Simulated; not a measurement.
# Charge states of O_i in Na₂WO₄

An O interstitial, placed in a void with 8 neighbours (O_i) in Na₂WO₄ (Fd3̄m), in a supercell of 56 atoms, by r²SCAN, at geometries from PBEsol. Formation energies are given with chemical potentials of the pure elements. For O this is the O-rich limit, where the defect costs the least; other conditions shift all charge states alike. The solid line is the lowest formation energy, dotted lines continue each charge state, and the slope is the charge.

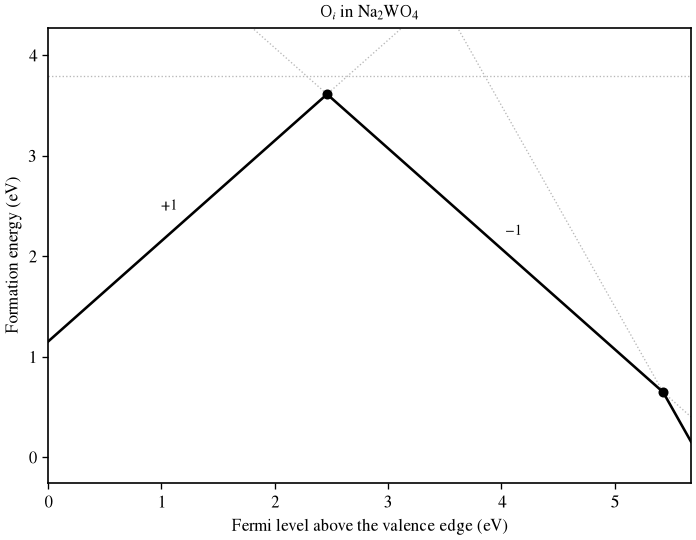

## Questions

1. Which charge state is the lowest with the Fermi level 4.5 eV above the valence edge, and what does the defect cost there?
2. Where is the level ε(+1/−1)?
3. Does it act as a donor or an acceptor when the Fermi level is in the middle of the gap?

## Answers

1. −1, at 1.57 eV.
2. 2.46 eV above the valence edge, which is 3.21 eV below the conduction edge.
3. As an acceptor: it is negatively charged.

Charge states from +1 to −2 were run. Only this site was run; in some charge states another one may be lower. The corrections for finite cell size reach 0.98 eV. The gap is 5.67 eV in r²SCAN, as a rule still less than the measured one.

Values given without a source come from calculations.

Wall times in the study that this comes from, which may hold more runs than are used here, all on 4 threads of Arm Neoverse V2, shared host:

| run | level | formula | atoms | charge | k-mesh | cutoff | wall time |
| --- | --- | --- | --- | --- | --- | --- | --- |
| SCF | r2SCAN | Na16W8O33 | 57 | -2 | 1×1×1 | 500 eV | 26 s |
| SCF | r2SCAN, spin-polarised | Na16W8O33 | 57 | -2 | 1×1×1 | 500 eV | 2.5 min |
| SCF | r2SCAN, spin-polarised | Na16W8O33 | 57 | -1 | 1×1×1 | 500 eV | 78 s |
| SCF | r2SCAN, spin-polarised | Na16W8O33 | 57 | 0 | 1×1×1 | 500 eV | 79 s |
| SCF | r2SCAN, spin-polarised | Na16W8O33 | 57 | +1 | 1×1×1 | 500 eV | 98 s |
| SCF | r2SCAN | Na2WO4 | 56 | 0 | 1×1×1 | 500 eV | 16 s |
| SCF and bands | r2SCAN | Na2WO4 | 14 | 0 | 5×5×5 | 500 eV | 14 s |
| place-levels (post-processing) | r2SCAN | Na16W8O33 | 57 | 0 | – | – | 0.29 s |

Each time is that of one step. Some steps read the files of earlier runs, which need not all be listed here.
